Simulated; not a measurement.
This input was run:

```
crystal:
  lattice:
    - [0.0, 4.2423832417, 7.1422547054]
    - [2.3717241283, 0.0, 7.1422547054]
    - [2.3717241283, 4.2423832417, 0.0]
  atoms:
    - { symbol: Ti, position: [0.6696911897, 0.6696911897, 0.3303088103] }
    - { symbol: Ti, position: [0.3303088103, 0.3303088103, 0.6696911897] }
    - { symbol: Ge, position: [0.0018878481, 0.3264795277, 0.6735204723] }
    - { symbol: Ge, position: [0.3378752188, 0.6621247812, 0.3378752188] }
    - { symbol: Ge, position: [0.6735204723, 0.9981121519, 0.0018878481] }
    - { symbol: Ge, position: [0.3264795277, 0.0018878481, 0.9981121519] }
    - { symbol: Ge, position: [0.6621247812, 0.3378752188, 0.6621247812] }
    - { symbol: Ge, position: [0.9981121519, 0.6735204723, 0.3264795277] }
    - { symbol: Mo, position: [0.0, 0.0, 0.0] }
basis:
  ecutwfc: 500
kpoints:
  mp_grid: { grid: [10, 10, 10] }
  band_path:
    path:
      - [[0.0, 0.0, 0.0], [0.5, 0.0, 0.5], [1.0, 0.5, 0.5], [0.5, 0.5, 0.0], [0.0, 0.0, 0.0], [0.0, 0.35570305, 0.35570305]]
      - [[1.0, 0.64429695, 0.64429695], [1.0, 0.5, 0.5]]
      - [[0.5, 0.0, 0.5], [0.5, 0.19943199, 0.69943199]]
      - [[0.5, 0.80056801, 0.30056801], [0.5, 0.5, 0.0]]
    npoints: 14
hamiltonian:
  xc: r2scan
scf:
  occupations: { method: gaussian, width: 0.1 }
  n_extra_bands: 22
output:
  forces: true
  stress: true
  eigenvalues: true
  populations: true
  dos: { projected: true, de: 0.02, nscf_kmesh: { grid: [12, 12, 12] } }
  bader: true
  write_density: true
  write_potential: true
  elf: true
  volumetric_format: npy
```

Command:
```bash
dft run input.yaml --threads 1 --pin off --max-ram 2560MiB --backend cpu --events-out ev --progress --plain --runs-dir out
```

Predict the main features of the band structure and density of states. The path is Γ–Y–T–Z–Γ–Σ0|U0–T|Y–C0|A0–Z.

A metal: bands cross the Fermi level along this path. Bands cross the Fermi level on Γ–Y, Y–T, T–Z, Γ–Σ0, U0–T, Y–C0 and A0–Z, and not on Z–Γ. At Y the nearest levels lie 0.20 eV below and 0.17 eV above the Fermi level. The density of states at the Fermi level isn't well fixed here: it changes fast, and within 0.3 eV it runs from 2 to 7.4 per eV and cell.

The structure is an invented one, so it need not be a known or stable phase.

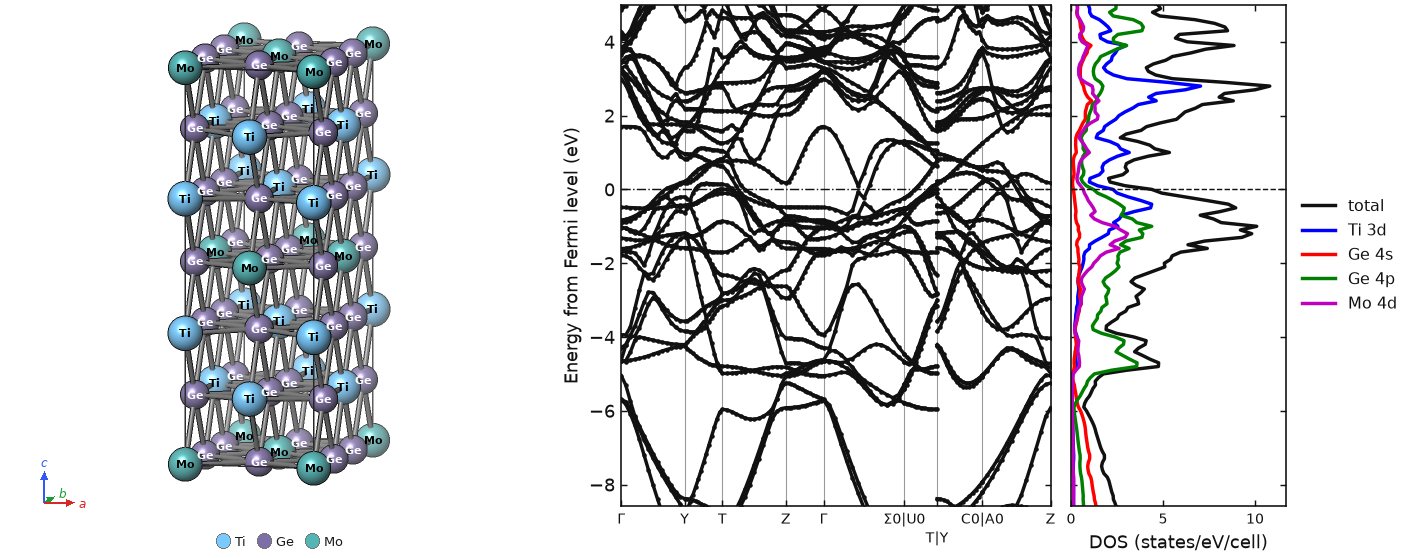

Band structure and density of states, beside the structure. Energies are counted from the Fermi level. The partial curves are projected on Löwdin-orthogonalised atomic shells.

Cost: the r2SCAN single point behind this (9 atoms in its input) took 13 min on one thread of Intel Xeon at 2.7 GHz, with a peak memory of 2.2 GiB. The host was shared, and the program was a development build.
